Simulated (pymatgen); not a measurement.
# LiCu₃O₃ seen with X-rays and with neutrons

LiCu₃O₃ (space group Pm3̄m, No. 221), a = 4.059 Å (computed by DFT). Both patterns were computed from this one structure by kinematic theory, for Cu Kα₁ radiation (1.5406 Å) and neutrons of 1.1545 Å (nuclear scattering alone). The axis d doesn’t depend on the wavelength, so lines of the same planes stand at the same place.

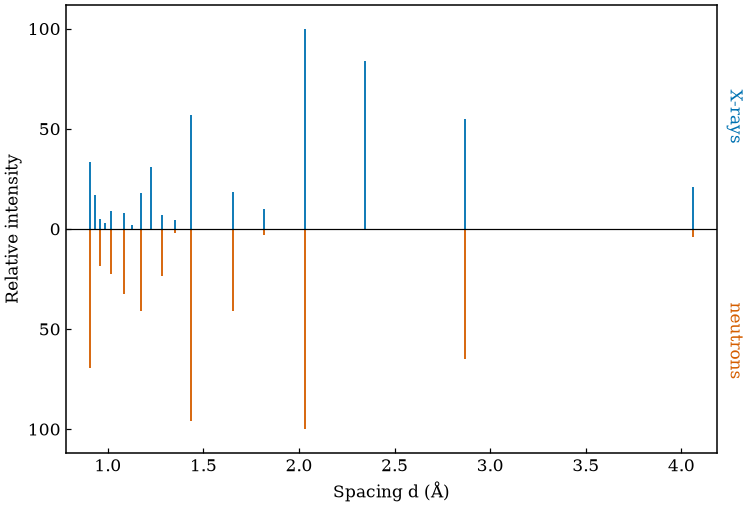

(200), at d = 2.030 Å, is the strongest line with both in the range shown. (220) goes from 57 % with X-rays to 96 % with neutrons. X-rays scatter from electrons, so Cu with 29 of them outweighs Li with 3, and the atoms' scattering falls off towards small d. Neutrons scatter from nuclei, without such a fall-off, and with scattering lengths that have nothing to do with the number of electrons: 7.7 fm for Cu, 5.8 fm for O and −1.9 fm for Li. The negative sign of Li means a phase opposite to that of the other nuclei. The X-ray pattern was computed with the atoms at rest, the neutron pattern with B factors of 0.7 to 0.9 Å². Both patterns are scaled to their strongest line in the range shown; lines under about 2 % are missing. The run says nothing on whether this crystal structure is the stable one.

What the underlying runs cost (pymatgen, LiCu3O3), all on 1 thread of Arm Neoverse V1, shared host:

| run | wall time |
| --- | --- |
| X-ray powder pattern | 1.6 s |
| neutron powder pattern | 1.7 s |
